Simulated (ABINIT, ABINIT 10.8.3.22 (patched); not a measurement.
# How the form of the self-energy moves the gap of InP (F-43m)

How much does the gap of InP (F-43m) depend on the approximation to the self-energy?

Program: ABINIT 10.8.3.22 (patched build). Level of theory: LDA and many-body steps on it, plane waves. Results are calculated unless marked as measured.

The database entry behind the starting cell differs from later determinations by our own check (0.1 to 0.3 % short, probably kX units), so it need not match the best structure at ambient conditions.

## Step 1: The structure

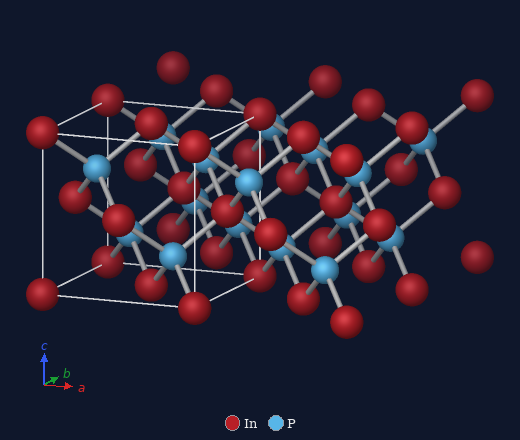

The cell as given, slightly off an axis (indium red, phosphorus blue). 2×2×1 cells are drawn. This picture shows the conventional cell, with its axes. Bonds to atoms that aren't drawn are left out. Some periodic images of atoms are drawn too.

The cell and positions come from the Crystallography Open Database and are kept as given unless a step says otherwise.

## Step 2: Empty states on the mesh, 4×4×4 mesh, 51 bands

This step: ABINIT 10.8.3.22 (patched build); DFT, LDA, plane waves, norm-conserving pseudopotentials.

The sums over transitions need many empty states on a uniform mesh; this step solves for them.

Input file run.abi:

```
acell 3*1.0 Angstrom
rprim 
  0.000000000000 2.930500000000 2.930500000000
  2.930500000000 -0.000000000000 2.930500000000
  2.930500000000 2.930500000000 0.000000000000
ntypat 2
znucl 49 15
natom 2
typat 1 2
xred 
  0.000000000000 0.000000000000 0.000000000000
  0.250000000000 0.250000000000 0.250000000000
pp_dirpath "pseudos"
pseudos "In.upf, P.upf"
ecut 31
ngkpt 4 4 4
nshiftk 1
shiftk 0 0 0
kptopt 1
chksymbreak 0
iscf -2
irdden 1
istwfk *1
nband 51
nbdbuf 4
tolwfr 1e-09
nstep 60
prtvol 0
indata_prefix "in"
outdata_prefix "out"
tmpdata_prefix "tmp"
```

Command:

```sh
> abinit run.abi > log
```

Numbers of over 12 decimals in the logs are rounded to 6 here.

Log:

```text
.Version 10.8.3.22 of ABINIT. v10.8.2 released Aug 2026.

 Symmetries : space group F-4 3 m (#216); Bravais cF (face-center cubic)
[... echo of the input left out ...]
== DATASET  1 ==================================================================
-   mpi_nproc: 1, omp_nthreads: -1 (-1 if OMP is not activated)

--- !DatasetInfo
iteration_state: {dtset: 1, }
dimensions: {natom: 2, nkpt: 8, mband: 51, nsppol: 1, nspinor: 1, nspden: 1, mpw: 2826, }
cutoff_energies: {ecut:  31.0, pawecutdg:  -1.0, }
[...]
1.37132    1.39591    1.39591    1.43224    1.43224    1.43224    1.45662    1.52785
   1.52785    1.52785    1.56972    1.56972    1.56972    1.58743    1.58743    1.58743
   1.63113    1.63119    1.63205
 prteigrs : prtvol=0 or 1, do not print more k-points.

== END DATASET(S) ==============================================================
================================================================================

 -outvars: echo values of variables after computation  --------
            nband          51
             nkpt           8
          spgroup         216
 [... the other variables as echoed above ...]

 Calculation completed.
```

It took 34 s on 1 MPI rank of Intel Xeon Platinum 8259CL at 2.50GHz (Skylake/Cascade Lake), shared host; peak memory 0.08 GiB.

Numbers from this step:

```yaml
gap: 0.4833 eV
k_of_the_valence_top: 0, 0, 0
k_of_the_conduction_bottom: 0, 0, 0
least_direct_gap: 0.4833 eV
k_points_computed: 8
lowest_point_of_the_top_converged_band_above_the_valence_top: 38.78 eV
```

On this mesh the gap is 0.483 eV.

The density comes from a self-consistent run that is not shown.

## Step 3: Screening, 4×4×4 mesh, 47 bands, screening to 122.5 eV

The RPA dielectric matrix is built and inverted for each q.

This step: RPA screening on LDA, plane waves, norm-conserving pseudopotentials.

Changes to run.abi since step 2:

```diff
@@ -20,10 +20,11 @@
 chksymbreak 0
-iscf -2
-irdden 1
 istwfk *1
-nband 51
-nbdbuf 4
-tolwfr 1e-09
-nstep 60
-prtvol 0
+occopt 1
+irdwfk 1
+optdriver 3
+nband 47
+ecuteps 4.5
+inclvkb 2
+awtr 1
+symchi 1
 indata_prefix "in"
```

Command:

```sh
> abinit run.abi > log
```

Log:

```text
.Version 10.8.3.22 of ABINIT. v10.8.2 released Aug 2026.

 Symmetries : space group F-4 3 m (#216); Bravais cF (face-center cubic)
[... echo of the input left out ...]
== DATASET  1 ==================================================================
-   mpi_nproc: 1, omp_nthreads: -1 (-1 if OMP is not activated)

--- !DatasetInfo
iteration_state: {dtset: 1, }
dimensions: {natom: 2, nkpt: 8, mband: 47, nsppol: 1, nspinor: 1, nspden: 1, mpw: 2826, }
cutoff_energies: {ecut:  31.0, pawecutdg:  -1.0, }
electrons: {nelect:   1.80000000E+01, charge:   0.00000000E+00, occopt:   1.00000000E+00, tsmear:   1.00000000E-02, }

 SCREENING: Calculation of the susceptibility and dielectric matrices

 Based on a program developped by R.W. Godby, V. Olevano, G. Onida, and L. Reining.
 Incorporated in ABINIT by V. Olevano, G.-M. Rignanese, and M. Torrent.
.Using double precision arithmetic ; gwpc =  8

[... cell and pseudopotentials left out ...]
--------------------------------------------------------------------------------

 ==== K-mesh for the wavefunctions ====
 Number of points in the irreducible wedge :     8
[... list of points left out ...]
 Together with 24 symmetry operations and time-reversal symmetry
 yields    64 points in the full Brillouin Zone.

 ==== Q-mesh for the screening function ====
 Number of points in the irreducible wedge :     8
[... list of points left out ...]
 Together with 24 symmetry operations and time-reversal symmetry
 yields    64 points in the full Brillouin Zone.

 setmesh: FFT mesh size selected  =    27x   27x   27
          total number of points  =        19683

 vcoul_init : cutoff-mode = AUXILIARY_FUNCTION
 q-points for optical limit:   1
     1)      0.000010    0.000020    0.000030

- screening: taking advantage of time-reversal symmetry
- Maximum band index for partially occupied states nbvw = 9
- Remaining bands to be divided among processors   nbcw = 38
- Number of bands treated by each node ~38

 Number of electrons calculated from density =   18.0000; Expected =   18.0000
 average of density, n =  0.052993
 r_s =    1.6516
 omega_plasma =   22.2058 [eV]

 calculating chi0 at frequencies [eV] :
  1    0.000000E+00    0.000000E+00
  2    0.000000E+00    2.220578E+01

--------------------------------------------------------------------------------
  q-point number  1        q = ( 0.000000, 0.000000, 0.000000) [r.l.u.]
--------------------------------------------------------------------------------
[... chi0 elements left out ...]
 For q-point:  0.000010 0.000020 0.000030
  dielectric constant = 105.0358
  dielectric constant without local fields = 111.7082

  Average fulfillment of the sum rule on Im[epsilon] for q-point    1 :     50.74  [%]
[... wings left out ...]
  q-point number  2        q = ( 0.250000, 0.000000, 0.000000) [r.l.u.]
--------------------------------------------------------------------------------
[... chi0 elements left out ...]
  Average fulfillment of the sum rule on Im[epsilon] for q-point    2 :     73.04  [%]

 [... 6 further q-points ...]
```

Elapsed: 27 s, on 1 MPI rank; peak memory 0.2 GiB.

This step gave:

```yaml
eps_infinity_with_local_fields_on_this_mesh_along_the_program_s_q_direction: 105.0
the_same_without_local_fields: 111.7
plasma_frequency: 22.21 eV
plane_waves_in_the_screening_matrix: 169
```

Local fields lower ε∞ by 6 %. The value itself is an artefact of the mesh, where one narrow direct gap carries too much weight.

## Step 4: G0W0, Godby-Needs plasmon pole

The self-energy is evaluated for the states that the input lists, and the levels follow from it, in one-shot runs by the linearised quasiparticle equation.

This step: G0W0 on LDA, plane waves, norm-conserving pseudopotentials.

Changes to run.abi since step 3:

```diff
@@ -23,8 +23,15 @@
 irdwfk 1
-optdriver 3
+optdriver 4
 nband 47
+gwcalctyp 0
+ecutsigx 31
+symsigma 1
+nkptgw 1
+kptgw 
+  0.0000000000 0.0000000000 0.0000000000
+bdgw 
+  7 13
 ecuteps 4.5
-inclvkb 2
-awtr 1
-symchi 1
+irdscr 1
+ppmodel 1
 indata_prefix "in"
```

Command:

```sh
> abinit run.abi > log
```

Log:

```text
.Version 10.8.3.22 of ABINIT. v10.8.2 released Aug 2026.

 Symmetries : space group F-4 3 m (#216); Bravais cF (face-center cubic)
[... echo of the input left out ...]
== DATASET  1 ==================================================================
-   mpi_nproc: 1, omp_nthreads: -1 (-1 if OMP is not activated)

--- !DatasetInfo
iteration_state: {dtset: 1, }
dimensions: {natom: 2, nkpt: 8, mband: 47, nsppol: 1, nspinor: 1, nspden: 1, mpw: 2826, }
cutoff_energies: {ecut:  31.0, pawecutdg:  -1.0, }
electrons: {nelect:   1.80000000E+01, charge:   0.00000000E+00, occopt:   1.00000000E+00, tsmear:   1.00000000E-02, }

 SIGMA: Calculation of the GW corrections

 Based on a program developped by R.W. Godby, V. Olevano, G. Onida, and L. Reining.
 Incorporated in ABINIT by V. Olevano, G.-M. Rignanese, and M. Torrent.
.Using double precision arithmetic ; gwpc =  8

[... cell and pseudopotentials left out ...]
--------------------------------------------------------------------------------

 ==== K-mesh for the wavefunctions ====
 Number of points in the irreducible wedge :     8
[... list of points left out ...]
 Together with 24 symmetry operations and time-reversal symmetry
 yields    64 points in the full Brillouin Zone.

 ==== Q-mesh for screening function ====
 Number of points in the irreducible wedge :     8
[... list of points left out ...]
 Together with 24 symmetry operations and time-reversal symmetry
 yields    64 points in the full Brillouin Zone.

 vcoul_init : cutoff-mode = AUXILIARY_FUNCTION
 q-points for optical limit:   1
     1)      0.000010    0.000020    0.000030
 setmesh: FFT mesh size selected  =    40x   40x   40
          total number of points  =        64000

 Number of electrons calculated from density =   18.0000; Expected =   18.0000
 average of density, n =  0.052993
 r_s =    1.6516
 omega_plasma =   22.2058 [eV]

 === KS Band Gaps ===
  >>>> For spin  1
   Minimum direct gap =   0.4832 [eV], located at k-point      :   0.0000  0.0000  0.0000
   Fundamental gap    =   0.4832 [eV], Top of valence bands at :   0.0000  0.0000  0.0000
                                       Bottom of conduction at :   0.0000  0.0000  0.0000
 SIGMA fundamental parameters:
 PLASMON POLE MODEL  1
 number of plane-waves for SigmaX                 2741
 number of plane-waves for SigmaC and W            169
 number of plane-waves for wavefunctions          2741
 number of bands                                    47
 number of independent spin polarizations            1
 number of spinorial components                      1
 number of k-points in IBZ                           8
 number of q-points in IBZ                           8
 number of symmetry operations                      24
 number of k-points in BZ                           64
 number of q-points in BZ                           64
 number of frequencies for dSigma/dE                 9
 frequency step for dSigma/dE [eV]                0.25
 number of omega for Sigma on real axis              0
 max omega for Sigma on real axis  [eV]           0.00
 zcut for avoiding poles [eV]                     0.10

 EPSILON^-1 parameters (SCR file):
 dimension of the eps^-1 matrix on file            169
 dimension of the eps^-1 matrix used               169
 number of plane-waves for wavefunctions          2741
 number of bands                                    47
 number of q-points in IBZ                           8
 number of frequencies                               2
 number of real frequencies                          1
 number of imag frequencies                          1

 matrix elements of self-energy operator (all in [eV])

 Perturbative Calculation

--- !SelfEnergy_ee
iteration_state: {dtset: 1, }
kpoint     : [   0.000,    0.000,    0.000, ]
spin       : 1
KS_gap     :    0.483
QP_gap     :    0.947
Delta_QP_KS:    0.464
data: !SigmaeeData |
     Band     E0 <VxcDFT>   SigX SigC(E0)      Z dSigC/dE  Sig(E)    E-E0       E
        7   4.304 -12.469 -14.141   1.632   0.772  -0.295 -12.500  -0.031   4.273
        8   4.304 -12.469 -14.141   1.632   0.772  -0.295 -12.500  -0.031   4.273
        9   4.304 -12.469 -14.141   1.632   0.772  -0.295 -12.500  -0.031   4.273
       10   4.788 -11.577  -7.635  -3.391   0.785  -0.274 -11.144   0.433   5.220
       11   8.264 -10.509  -6.421  -3.655   0.790  -0.266 -10.167   0.342   8.607
       12   8.264 -10.509  -6.421  -3.655   0.790  -0.266 -10.167   0.342   8.607
       13   8.264 -10.509  -6.421  -3.655   0.790  -0.266 -10.167   0.342   8.607

== END DATASET(S) ==============================================================
================================================================================

 -outvars: echo values of variables after computation  --------
           etotal      0.0000000000E+00
            nband          47
             nkpt           8
          spgroup         216
 [... the other variables as echoed above ...]

 Calculation completed.
```

Wall time 7.6 s (1 MPI rank); peak memory 0.21 GiB.

This step gave:

* G0W0 gap on the points computed: 0.9470 eV
* starting gap on the mesh: 0.4833 eV
* k of the valence top: 0, 0, 0
* k of the conduction bottom: 0, 0, 0
* Z at the valence top: 0.772
* Z at the conduction bottom: 0.785
* least direct G0W0 gap on the computed points: 0.9470 eV

The gap on the mesh goes from 0.48 eV to 0.95 eV, a correction of +0.46 eV.

## Step 5: G0W0, Hybertsen-Louie plasmon pole

Changes to run.abi since step 4:

```diff
@@ -35,3 +35,3 @@
 irdscr 1
-ppmodel 1
+ppmodel 2
 indata_prefix "in"
```

Command:

```sh
> abinit run.abi > log
```

Log:

```text
.Version 10.8.3.22 of ABINIT. v10.8.2 released Aug 2026.

 Symmetries : space group F-4 3 m (#216); Bravais cF (face-center cubic)
[... echo of the input left out ...]
== DATASET  1 ==================================================================
-   mpi_nproc: 1, omp_nthreads: -1 (-1 if OMP is not activated)

--- !DatasetInfo
iteration_state: {dtset: 1, }
dimensions: {natom: 2, nkpt: 8, mband: 47, nsppol: 1, nspinor: 1, nspden: 1, mpw: 2826, }
cutoff_energies: {ecut:  31.0, pawecutdg:  -1.0, }
electrons: {nelect:   1.80000000E+01, charge:   0.00000000E+00, occopt:   1.00000000E+00, tsmear:   1.00000000E-02, }

 SIGMA: Calculation of the GW corrections

 Based on a program developped by R.W. Godby, V. Olevano, G. Onida, and L. Reining.
 Incorporated in ABINIT by V. Olevano, G.-M. Rignanese, and M. Torrent.
.Using double precision arithmetic ; gwpc =  8

[... cell and pseudopotentials left out ...]
--------------------------------------------------------------------------------

 ==== K-mesh for the wavefunctions ====
 Number of points in the irreducible wedge :     8
[... list of points left out ...]
 Together with 24 symmetry operations and time-reversal symmetry
 yields    64 points in the full Brillouin Zone.

 ==== Q-mesh for screening function ====
 Number of points in the irreducible wedge :     8
[... list of points left out ...]
 Together with 24 symmetry operations and time-reversal symmetry
 yields    64 points in the full Brillouin Zone.

 vcoul_init : cutoff-mode = AUXILIARY_FUNCTION
 q-points for optical limit:   1
     1)      0.000010    0.000020    0.000030
 setmesh: FFT mesh size selected  =    40x   40x   40
          total number of points  =        64000

 Number of electrons calculated from density =   18.0000; Expected =   18.0000
[...]
number of q-points in BZ                           64
 number of frequencies for dSigma/dE                 9
 frequency step for dSigma/dE [eV]                0.25
 number of omega for Sigma on real axis              0
 max omega for Sigma on real axis  [eV]           0.00
 zcut for avoiding poles [eV]                     0.10

 EPSILON^-1 parameters (SCR file):
 dimension of the eps^-1 matrix on file            169
 dimension of the eps^-1 matrix used               169
 number of plane-waves for wavefunctions          2741
 number of bands                                    47
 number of q-points in IBZ                           8
 number of frequencies                               2
 number of real frequencies                          1
 number of imag frequencies                          1

 matrix elements of self-energy operator (all in [eV])

 Perturbative Calculation

--- !SelfEnergy_ee
iteration_state: {dtset: 1, }
kpoint     : [   0.000,    0.000,    0.000, ]
spin       : 1
KS_gap     :    0.483
QP_gap     :    0.959
Delta_QP_KS:    0.476
data: !SigmaeeData |
     Band     E0 <VxcDFT>   SigX SigC(E0)      Z dSigC/dE  Sig(E)    E-E0       E
        7   4.304 -12.469 -14.141   1.352   0.825  -0.213 -12.733  -0.263   4.041
        8   4.304 -12.469 -14.141   1.352   0.825  -0.213 -12.733  -0.263   4.041
        9   4.304 -12.469 -14.141   1.352   0.825  -0.213 -12.733  -0.263   4.041
       10   4.788 -11.577  -7.635  -3.687   0.831  -0.203 -11.364   0.213   5.000
       11   8.264 -10.509  -6.421  -3.808   0.834  -0.199 -10.276   0.234   8.498
       12   8.264 -10.509  -6.421  -3.808   0.834  -0.199 -10.276   0.234   8.498
       13   8.264 -10.509  -6.421  -3.808   0.834  -0.199 -10.276   0.234   8.498

== END DATASET(S) ==============================================================
================================================================================

 -outvars: echo values of variables after computation  --------
           etotal      0.0000000000E+00
            nband          47
             nkpt           8
          spgroup         216
 [... the other variables as echoed above ...]

 Calculation completed.
```

The job ended after 8.3 s (1 MPI rank; peak memory 0.21 GiB).

Numbers from this step:

| Property | Result |
| --- | --- |
| G0W0 gap on the points computed | 0.9590 eV |
| starting gap on the mesh | 0.4833 eV |
| k of the valence top | 0, 0, 0 |
| k of the conduction bottom | 0, 0, 0 |
| Z at the valence top | 0.825 |
| Z at the conduction bottom | 0.831 |
| least direct G0W0 gap on the computed points | 0.9590 eV |

Against G0W0 in ABINIT (4×4×4 mesh, 47 bands, screening to 122.5 eV, Godby-Needs plasmon pole), the gap moves by +0.012 eV.

## Step 6: G0W0, von der Linden-Horsch plasmon pole

Changes to run.abi since step 5:

```diff
@@ -35,3 +35,3 @@
 irdscr 1
-ppmodel 2
+ppmodel 3
 indata_prefix "in"
```

Command:

```sh
> abinit run.abi > log
```

Log:

```text
.Version 10.8.3.22 of ABINIT. v10.8.2 released Aug 2026.

 Symmetries : space group F-4 3 m (#216); Bravais cF (face-center cubic)
[... echo of the input left out ...]
== DATASET  1 ==================================================================
-   mpi_nproc: 1, omp_nthreads: -1 (-1 if OMP is not activated)

--- !DatasetInfo
iteration_state: {dtset: 1, }
dimensions: {natom: 2, nkpt: 8, mband: 47, nsppol: 1, nspinor: 1, nspden: 1, mpw: 2826, }
cutoff_energies: {ecut:  31.0, pawecutdg:  -1.0, }
[...]
11   8.264 -10.509  -6.421  -3.854   0.840  -0.191 -10.313   0.197   8.461
       12   8.264 -10.509  -6.421  -3.854   0.840  -0.191 -10.313   0.197   8.461
       13   8.264 -10.509  -6.421  -3.854   0.840  -0.191 -10.313   0.197   8.461

== END DATASET(S) ==============================================================
================================================================================

 -outvars: echo values of variables after computation  --------
           etotal      0.0000000000E+00
            nband          47
             nkpt           8
          spgroup         216
 [... the other variables as echoed above ...]

 Calculation completed.
```

Elapsed: 5.3 s, on 1 MPI rank; peak memory 0.21 GiB.

Numbers from this step:

```
G0W0 gap on the points computed              : 0.9190 eV
starting gap on the mesh                     : 0.4833 eV
k of the valence top                         : 0, 0, 0
k of the conduction bottom                   : 0, 0, 0
least direct G0W0 gap on the computed points : 0.9190 eV
```

Against G0W0 in ABINIT (4×4×4 mesh, 47 bands, screening to 122.5 eV, Godby-Needs plasmon pole), the gap moves by −0.028 eV.

## Step 7: G0W0, Engel-Farid plasmon pole

Changes to run.abi since step 6:

```diff
@@ -35,3 +35,3 @@
 irdscr 1
-ppmodel 3
+ppmodel 4
 indata_prefix "in"
```

Command:

```sh
> abinit run.abi > log
```

Log:

```text
.Version 10.8.3.22 of ABINIT. v10.8.2 released Aug 2026.

 Symmetries : space group F-4 3 m (#216); Bravais cF (face-center cubic)
[... echo of the input left out ...]
== DATASET  1 ==================================================================
-   mpi_nproc: 1, omp_nthreads: -1 (-1 if OMP is not activated)

--- !DatasetInfo
iteration_state: {dtset: 1, }
dimensions: {natom: 2, nkpt: 8, mband: 47, nsppol: 1, nspinor: 1, nspden: 1, mpw: 2826, }
cutoff_energies: {ecut:  31.0, pawecutdg:  -1.0, }
[...]
11   8.264 -10.509  -6.421  -3.711   0.799  -0.251 -10.208   0.301   8.566
       12   8.264 -10.509  -6.421  -3.711   0.799  -0.251 -10.208   0.301   8.566
       13   8.264 -10.509  -6.421  -3.711   0.799  -0.251 -10.208   0.301   8.566

== END DATASET(S) ==============================================================
================================================================================

 -outvars: echo values of variables after computation  --------
           etotal      0.0000000000E+00
            nband          47
             nkpt           8
          spgroup         216
 [... the other variables as echoed above ...]

 Calculation completed.
```

Elapsed: 5.2 s, on 1 MPI rank; peak memory 0.21 GiB.

Numbers from this step:

```
G0W0 gap on the points computed              : 0.8790 eV
starting gap on the mesh                     : 0.4833 eV
k of the valence top                         : 0, 0, 0
k of the conduction bottom                   : 0, 0, 0
least direct G0W0 gap on the computed points : 0.8790 eV
```

Against G0W0 in ABINIT (4×4×4 mesh, 47 bands, screening to 122.5 eV, Godby-Needs plasmon pole), the gap moves by −0.068 eV.

(Part 1 of 2 ends here.)

[Paths, hosts, dates, memory and timing lines, banners, echoed tables and standing remarks are left out of the program output.]

[Logs are printed without paths, hosts, clocks, repeated set-up lines and the standing remarks that a program may print on its own settings, such as how far it seeks lower states.]

[Runs of the session that timed out or met a known fault of the program may be left out.]

[Hosts, paths, dates, database ids (printed as entryN), source tags and the programs' standing remarks are cut or masked in the printed files.]

[G0W0 gaps are taken among the corrected bands and points alone; a level outside them can change the order at an edge.]

[Where the unnamed code stands beside ABINIT at settings called matched, ABINIT's density can come from a denser mesh and the files from another edition; pairs whose starting gaps differed by over 0.03 eV were left out, so agreement reads better than it is.]
